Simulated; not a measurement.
## Cu: geometry relaxation (part 1 of 2)

- system: Cu (I4/mmm, 2 atoms in the cell)
- method: DFT, r2SCAN, plane waves, PAW, no spin polarisation

The structure derives from a Materials Project entry. Figures and captions count atoms from 1; the log counts them from 0 in places.

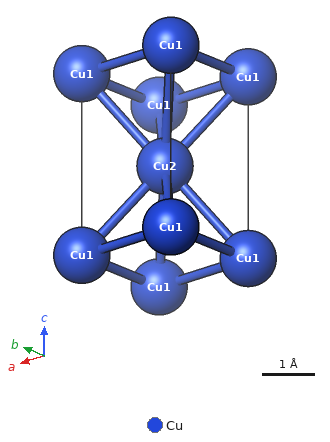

The starting structure (ball-and-stick view of the reduced cell, seen at an oblique angle; atoms are numbered from 1 in the order of the input). Near neighbours in the crystal (not all of them lie inside the picture): Cu has 12 Cu at 2.48 to 2.65 Å.

## The input
```yaml
crystal:
  lattice:
    - [3.7454370428, 0.0, 0.0]
    - [0.0, 3.7454370428, 0.0]
    - [-1.8727185214, 0.0, 1.6318545743]
  atoms:
    - { symbol: Cu, position: [0.0, 0.0, 0.0] }
    - { symbol: Cu, position: [0.5, 0.5, 0.0] }
kpoints:
  mp_grid: { grid: [9, 9, 21] }
hamiltonian:
  xc: r2scan
scf:
  occupations: { method: gaussian, width: 0.1 }
output:
  forces: true
  eigenvalues: true
  stress: true
relax:
  adjacent_minimum: "off"
  f_tol: 0.01
  max_steps: 50
  cell: { fix: [a, b, gamma], stress_tol: 0.1 }
```

Machine: 4 threads of Arm Neoverse V2, 24 GiB of memory available, shared host.

Command:
```bash
dft run input.yaml --threads 4 --pin off --max-ram 8192MiB --backend cpu --events-out ev --progress --plain --runs-dir out
```

## Output
```
Warning: crystal.symmetry: narrowed to the stabiliser of the k-point mesh — unitary ops 16 → 8; excluded 8 operations that carry a point of the 9×9×21 mesh (shift [0, 0, 0]) off the mesh (the run samples exactly the mesh kpoints.mp_grid names, as under crystal.symmetry.detect: false, and its converged state has the mesh's symmetry, not the crystal's; ε∞, the Born charges and the force constants of a linear response (`dielectric:` by the response, `phonons.method: dfpt`) are averaged over those of the crystal's operations that the state keeps within a tolerance, where `mesh_tensors`, `unaveraged_element` or `gamma_mean_max_change_ev_ang2` stands beside them; a row that `dielectric.field_direction` solves alone is averaged likewise, with nothing beside; a Γ-centred mesh of equal divisions is mapped onto itself by every operation and keeps the whole group, as does a half-shifted one under kpoints.further_shifts: images)
Engine: dft, aarch64-unknown-linux-gnu
Pseudopotentials: kind: paw
Pseudopotential: Cu, paw, valence charge 19, recommended cutoff 500 eV (meta_gga), Cu.paw
Functional definition: r2SCAN
  parameter k0 = 0.174
  parameter k1 = 0.065
  parameter a1 = 4.9479
  exchange = r2scan_x(k0 = k0, k1 = k1, a1 = a1)
  correlation = r2scan_c
Crystal: 2 atoms, lattice volume = 22.892 Å³
Basis set: ecut = 500 eV, 607 PW (Γ), exchange–correlation on 120×120×80 points (64 copies of the dense FFT grid, shifted against one another)
Bands: 23, of which v1, the nominal top of the filled ones, is band 19 counted from 1 (18 counted from 0)
Symmetry: 8 space group operations
k-points: 475 of 1701
Non-local potential: Cu, projectors of the file, l = 0: 3, l = 1: 2, l = 2: 3, l = 3: 1
PAW form: soft (Blöchl's): semilocal exchange-correlation on the pseudo side does not see the compensation charge
PAW frozen core: Cu, regenerated for the run's functional (the file was generated under x = pbe(κ = 0.804, μ = 0.2195149727645171), c = pbe(β = 0.06672455060314922))
PAW one-centre angular grid: Cu, 590 points (default); XC on 160 Gauss nodes
Initial density: superposition of atomic densities (neutral atoms: chi_scale 0, normalization atom), corrected by the library's trained network
Initial wavefunctions: pseudopotential atomic-orbital guess
Functional: x = r2scan, c = r2scan; τ floored in thin density (d = 2e-4 eV/Å³)
SCF iter   1: F=—  HF=-13262.482290 eV  |F-HF|=—  |Δ(HF+E_count)|=         —  Δρ=4.05e-2  dr2=2.04e-1  dr2_τ=1.50e-3  ethr=1.77e-3  ⟨swp⟩=5.0  Hψ=39802  notcnv=0
preconditioner: auto → none  [metal: Δε(μ)=0.023 eV  Ē_g=11.618 eV  σ=0.100 eV  W_gap=0.13  n_scr=6 (ndim 8)  ℏωp=36.4 eV  f_vac=0.000  D(μ)=0.50/eV (n_scr^D=2)  sad-step TF]
SCF iter   2: F=—  HF=-13262.459286 eV  |F-HF|=—  |Δ(HF+E_count)|=   2.30e-2  Δρ=1.05e-2  dr2=8.38e-3  dr2_τ=2.41e-3  ethr=5.38e-4  ⟨swp⟩=2.0  Hψ=21386  notcnv=0  defer=66
SCF iter   3: F=—  HF=-13262.446671 eV  |F-HF|=—  |Δ(HF+E_count)|=   1.26e-2  Δρ=6.44e-3  dr2=6.31e-3  dr2_τ=4.94e-5  ethr=2.20e-5  ⟨swp⟩=2.0  Hψ=21701  notcnv=0  defer=66
SCF iter   4: F=—  HF=-13262.444799 eV  |F-HF|=—  |Δ(HF+E_count)|=   1.87e-3  Δρ=7.84e-4  dr2=3.68e-5  dr2_τ=4.30e-6  ethr=1.66e-5  ⟨swp⟩=2.0  Hψ=14483  notcnv=0  defer=66
SCF iter   5: F=—  HF=-13262.444896 eV  |F-HF|=—  |Δ(HF+E_count)|=   9.64e-5  Δρ=1.57e-4  dr2=1.03e-6  dr2_τ=9.15e-8  ethr=9.68e-8  ⟨swp⟩=2.0  Hψ=20297  notcnv=0  defer=66
SCF iter   6: F=—  HF=-13262.444904 eV  |F-HF|=—  |Δ(HF+E_count)|=   8.82e-6  Δρ=3.70e-5  dr2=9.29e-8  dr2_τ=5.22e-9  ethr=2.63e-10  ⟨swp⟩=6.9  Hψ=52284  notcnv=0
SCF iter   7: F=-13262.444905 eV  HF=-13262.444905 eV  |F-HF|=8.73e-9  |Δ(HF+E_count)|=   1.69e-7  Δρ=7.81e-6  dr2=9.47e-9  dr2_τ=5.56e-11  ethr=2.45e-10  ⟨swp⟩=5.1  Hψ=43629  notcnv=0
SCF 1 converged in 7 iterations: F = -13262.444905 eV  dr2 = 9.47e-9
  greatest PAW one-centre occupation: 1.000 electrons in one spin orbital (limit 2), on the Cu atom at site 1 (counted from 0), in its partial waves of l = 0
relax step   1: F+E_penalty+E_count = -13262.44490453 eV  Δ(F+E_penalty+E_count) = +0.000e0 eV  max|allowed force component| = 1.805e-29 eV/Å  Δτ_max = 0.0000 Å  P = +0.283 GPa  Ω = 22.892 Å³  fix = [a, b, gamma]  reactions: a -0.770, b -1.227 GPa  (7 SCF iters, dr2 threshold 1.00e-7 eV, accepted)
Crystal: 2 atoms, lattice volume = 23.016 Å³
Initial density: handed on by an earlier stage of this run
Initial wavefunctions: those handed on with the density
iter 1 solved again at ethr=2.59e-6 eV; its pass at ethr=3.10e-3 eV (dr2=9.83e-4 eV) is discarded
SCF iter   1: F=—  HF=-13262.445233 eV  |F-HF|=—  |Δ(HF+E_count)|=         —  Δρ=2.61e-3  dr2=9.60e-4  dr2_τ=1.13e-3  ethr=2.59e-6  ⟨swp⟩=2.1  Hψ=50450  notcnv=0
preconditioner: auto → none  [metal: Δε(μ)=0.009 eV  Ē_g=11.396 eV  σ=0.100 eV  W_gap=0.05  n_scr=6 (ndim 8)  ℏωp=36.3 eV  f_vac=0.000  D(μ)=0.52/eV (n_scr^D=2)]
SCF iter   2: F=—  HF=-13262.447117 eV  |F-HF|=—  |Δ(HF+E_count)|=   1.88e-3  Δρ=3.61e-3  dr2=1.56e-3  dr2_τ=1.11e-5  ethr=2.53e-6  ⟨swp⟩=2.0  Hψ=19784  notcnv=0
SCF iter   3: F=—  HF=-13262.446722 eV  |F-HF|=—  |Δ(HF+E_count)|=   3.95e-4  Δρ=1.17e-3  dr2=1.49e-4  dr2_τ=1.86e-6  ethr=2.53e-6  ⟨swp⟩=2.0  Hψ=15053  notcnv=0
SCF iter   4: F=—  HF=-13262.446688 eV  |F-HF|=—  |Δ(HF+E_count)|=   3.43e-5  Δρ=7.42e-5  dr2=4.75e-7  dr2_τ=2.91e-8  ethr=3.92e-7  ⟨swp⟩=2.0  Hψ=15823  notcnv=0
SCF iter   5: F=—  HF=-13262.446689 eV  |F-HF|=—  |Δ(HF+E_count)|=   1.37e-6  Δρ=9.62e-5  dr2=1.04e-6  dr2_τ=3.56e-9  ethr=5.26e-10  ⟨swp⟩=5.1  Hψ=47388  notcnv=0
SCF iter   6: F=—  HF=-13262.446689 eV  |F-HF|=—  |Δ(HF+E_count)|=   1.33e-7  Δρ=4.80e-5  dr2=2.85e-7  dr2_τ=8.73e-10  ethr=1.25e-9  ⟨swp⟩=2.0  Hψ=15828  notcnv=0
SCF iter   7: F=-13262.446689 eV  HF=-13262.446689 eV  |F-HF|=7.64e-8  |Δ(HF+E_count)|=   2.57e-8  Δρ=2.84e-5  dr2=1.00e-7  dr2_τ=2.77e-10  ethr=5.26e-10  ⟨swp⟩=3.4  Hψ=31458  notcnv=0
SCF 2 converged in 7 iterations: F = -13262.446689 eV  dr2 = 1.00e-7
relax step   2: F+E_penalty+E_count = -13262.44668914 eV  Δ(F+E_penalty+E_count) = -1.785e-3 eV  max|allowed force component| = 1.262e-29 eV/Å  Δτ_max = 0.0000 Å  P = -0.615 GPa  Ω = 23.016 Å³  energy of the carried Pulay correction = -7.106e-5 eV  fix = [a, b, gamma]  reactions: a -1.662, b -2.065 GPa  (7 SCF iters, dr2 threshold 2.00e-7 eV, accepted)
Crystal: 2 atoms, lattice volume = 23.258 Å³
Basis set: ecut = 500 eV, 609 PW (Γ), exchange–correlation on 120×120×80 points (64 copies of the dense FFT grid, shifted against one another)
iter 1 solved again at ethr=9.38e-6 eV; its pass at ethr=3.10e-3 eV (dr2=3.56e-3 eV) is discarded
SCF iter   1: F=—  HF=-13262.442654 eV  |F-HF|=—  |Δ(HF+E_count)|=         —  Δρ=5.02e-3  dr2=3.59e-3  dr2_τ=4.22e-3  ethr=9.38e-6  ⟨swp⟩=1.3  Hψ=52083  notcnv=0
preconditioner: auto → none  [metal: Δε(μ)=0.023 eV  Ē_g=11.317 eV  σ=0.100 eV  W_gap=0.13  n_scr=6 (ndim 8)  ℏωp=36.1 eV  f_vac=0.000  D(μ)=0.48/eV (n_scr^D=2)]
SCF iter   2: F=—  HF=-13262.449669 eV  |F-HF|=—  |Δ(HF+E_count)|=   7.02e-3  Δρ=7.05e-3  dr2=6.04e-3  dr2_τ=4.17e-5  ethr=9.38e-6  ⟨swp⟩=2.0  Hψ=20885  notcnv=0
SCF iter   3: F=—  HF=-13262.448199 eV  |F-HF|=—  |Δ(HF+E_count)|=   1.47e-3  Δρ=2.36e-3  dr2=6.23e-4  dr2_τ=7.97e-6  ethr=9.38e-6  ⟨swp⟩=2.1  Hψ=15441  notcnv=0
SCF iter   4: F=—  HF=-13262.448041 eV  |F-HF|=—  |Δ(HF+E_count)|=   1.58e-4  Δρ=1.43e-4  dr2=1.80e-6  dr2_τ=1.08e-7  ethr=1.64e-6  ⟨swp⟩=2.0  Hψ=16396  notcnv=0
SCF iter   5: F=—  HF=-13262.448035 eV  |F-HF|=—  |Δ(HF+E_count)|=   6.18e-6  Δρ=1.85e-4  dr2=3.94e-6  dr2_τ=1.35e-8  ethr=5.26e-10  ⟨swp⟩=5.8  Hψ=48616  notcnv=0
SCF iter   6: F=—  HF=-13262.448035 eV  |F-HF|=—  |Δ(HF+E_count)|=   5.08e-7  Δρ=9.36e-5  dr2=1.10e-6  dr2_τ=3.60e-9  ethr=4.72e-9  ⟨swp⟩=2.0  Hψ=16010  notcnv=0
SCF iter   7: F=—  HF=-13262.448035 eV  |F-HF|=—  |Δ(HF+E_count)|=   1.08e-7  Δρ=5.04e-5  dr2=3.20e-7  dr2_τ=9.26e-10  ethr=2.88e-9  ⟨swp⟩=1.0  Hψ=10926  notcnv=0
SCF iter   8: F=-13262.448035 eV  HF=-13262.448035 eV  |F-HF|=2.46e-9  |Δ(HF+E_count)|=   3.07e-8  Δρ=4.38e-6  dr2=2.37e-9  dr2_τ=1.04e-11  ethr=5.26e-10  ⟨swp⟩=5.0  Hψ=46241  notcnv=0
SCF 3 converged in 8 iterations: F = -13262.448035 eV  dr2 = 2.37e-9
relax step   3: F+E_penalty+E_count = -13262.44803487 eV  Δ(F+E_penalty+E_count) = -1.346e-3 eV  max|allowed force component| = 8.677e-30 eV/Å  Δτ_max = 0.0000 Å  P = -2.277 GPa  Ω = 23.258 Å³  energy of the carried Pulay correction = -2.083e-4 eV  fix = [a, b, gamma]  reactions: a -3.330, b -3.579 GPa  (8 SCF iters, dr2 threshold 2.00e-7 eV, accepted)
Initial wavefunctions: pseudopotential atomic-orbital guess (no wavefunctions were taken with the density)
iter 1 solved again at ethr=1.54e-9 eV; its pass at ethr=3.10e-3 eV (dr2=5.84e-7 eV) is discarded
SCF iter   1: F=—  HF=-13262.448216 eV  |F-HF|=—  |Δ(HF+E_count)|=         —  Δρ=2.50e-4  dr2=5.06e-7  dr2_τ=2.99e-7  ethr=1.54e-9  ⟨swp⟩=3.1  Hψ=73115  notcnv=0
preconditioner: auto → none  [metal: Δε(μ)=0.012 eV  Ē_g=11.297 eV  σ=0.100 eV  W_gap=0.07  n_scr=6 (ndim 8)  ℏωp=36.1 eV  f_vac=0.000  D(μ)=0.48/eV (n_scr^D=2)]
SCF iter   2: F=—  HF=-13262.448255 eV  |F-HF|=—  |Δ(HF+E_count)|=   3.83e-5  Δρ=1.24e-4  dr2=9.33e-8  dr2_τ=1.39e-6  ethr=1.33e-9  ⟨swp⟩=2.0  Hψ=15887  notcnv=0
SCF iter   3: F=—  HF=-13262.448271 eV  |F-HF|=—  |Δ(HF+E_count)|=   1.58e-5  Δρ=2.24e-5  dr2=4.54e-8  dr2_τ=1.13e-8  ethr=2.45e-10  ⟨swp⟩=2.0  Hψ=17716  notcnv=0
SCF iter   4: F=—  HF=-13262.448271 eV  |F-HF|=—  |Δ(HF+E_count)|=   1.15e-8  Δρ=1.04e-5  dr2=1.14e-9  dr2_τ=9.15e-9  ethr=1.19e-10  ⟨swp⟩=2.0  Hψ=15616  notcnv=0
SCF iter   5: F=—  HF=-13262.448271 eV  |F-HF|=—  |Δ(HF+E_count)|=   1.10e-7  Δρ=1.84e-6  dr2=4.39e-10  dr2_τ=1.71e-11  ethr=3.00e-12  ⟨swp⟩=2.0  Hψ=19983  notcnv=0
SCF iter   6: F=-13262.448271 eV  HF=-13262.448271 eV  |F-HF|=2.00e-11  |Δ(HF+E_count)|=  2.55e-11  Δρ=1.65e-7  dr2=1.53e-12  dr2_τ=1.06e-12  ethr=1.00e-12  ⟨swp⟩=2.4  Hψ=38842  notcnv=0
SCF 4 converged in 6 iterations: F = -13262.448271 eV  dr2 = 1.53e-12
relax step   4: F+E_penalty+E_count = -13262.44827067 eV  Δ(F+E_penalty+E_count) = -2.358e-4 eV  max|allowed force component| = 3.944e-30 eV/Å  Δτ_max = 0.0000 Å  P = -2.264 GPa  Ω = 23.258 Å³  fix = [a, b, gamma]  reactions: a -3.321, b -3.570 GPa  stress off target by 1.02e-1 GPa on what of the cell is left free  SCF on the basis re-selected at this cell (its energy is not comparable with the rows above)  (6 SCF iters)
basis re-selected at this cell: Δ(F+E_penalty+E_count) = -2.358e-4 eV, ΔP = +0.014 GPa vs the last step (what re-selecting the basis moved, of the pressure what is left beyond the Pulay correction that the steps carried, after the strain that the cell walked since its last selection, with what the two solves' SCF thresholds leave and, on support functions, any second-order correction that the steps lacked; it is no measure of the basis error at this ecutwfc). This SCF's stress stands 1.02e-1 GPa from its target on what of the cell is left free (relax.cell.stress_tol is 1.00e-1 GPa) and its largest allowed force component is 3.94e-30 eV/Å (relax.f_tol is 1.00e-2 eV/Å): not within both, so this SCF does not close the relaxation
Crystal: 2 atoms, lattice volume = 23.271 Å³
iter 1 solved again at ethr=2.95e-8 eV; its pass at ethr=3.10e-3 eV (dr2=1.12e-5 eV) is discarded
SCF iter   1: F=—  HF=-13262.448250 eV  |F-HF|=—  |Δ(HF+E_count)|=         —  Δρ=2.76e-4  dr2=1.09e-5  dr2_τ=1.30e-5  ethr=2.95e-8  ⟨swp⟩=2.2  Hψ=49552  notcnv=0
preconditioner: auto → none  [metal: Δε(μ)=0.013 eV  Ē_g=11.293 eV  σ=0.100 eV  W_gap=0.07  n_scr=6 (ndim 8)  ℏωp=36.1 eV  f_vac=0.000  D(μ)=0.48/eV (n_scr^D=2)]
SCF iter   2: F=—  HF=-13262.448272 eV  |F-HF|=—  |Δ(HF+E_count)|=   2.19e-5  Δρ=3.85e-4  dr2=1.80e-5  dr2_τ=1.24e-7  ethr=2.87e-8  ⟨swp⟩=2.0  Hψ=19849  notcnv=0
SCF iter   3: F=—  HF=-13262.448267 eV  |F-HF|=—  |Δ(HF+E_count)|=   4.91e-6  Δρ=4.05e-5  dr2=1.45e-7  dr2_τ=1.11e-9  ethr=2.87e-8  ⟨swp⟩=2.0  Hψ=15829  notcnv=0
SCF iter   4: F=-13262.448267 eV  HF=-13262.448267 eV  |F-HF|=3.48e-9  |Δ(HF+E_count)|=   1.49e-8  Δρ=9.52e-6  dr2=1.59e-8  dr2_τ=3.75e-10  ethr=6.82e-11  ⟨swp⟩=5.3  Hψ=47512  notcnv=0
SCF 5 converged in 4 iterations: F = -13262.448267 eV  dr2 = 1.59e-8
```

Timing: the run behind this (2 atoms in its input) took 54 s of wall time on 4 threads of Arm Neoverse V2. The machine was shared with other jobs. The program was a development build.
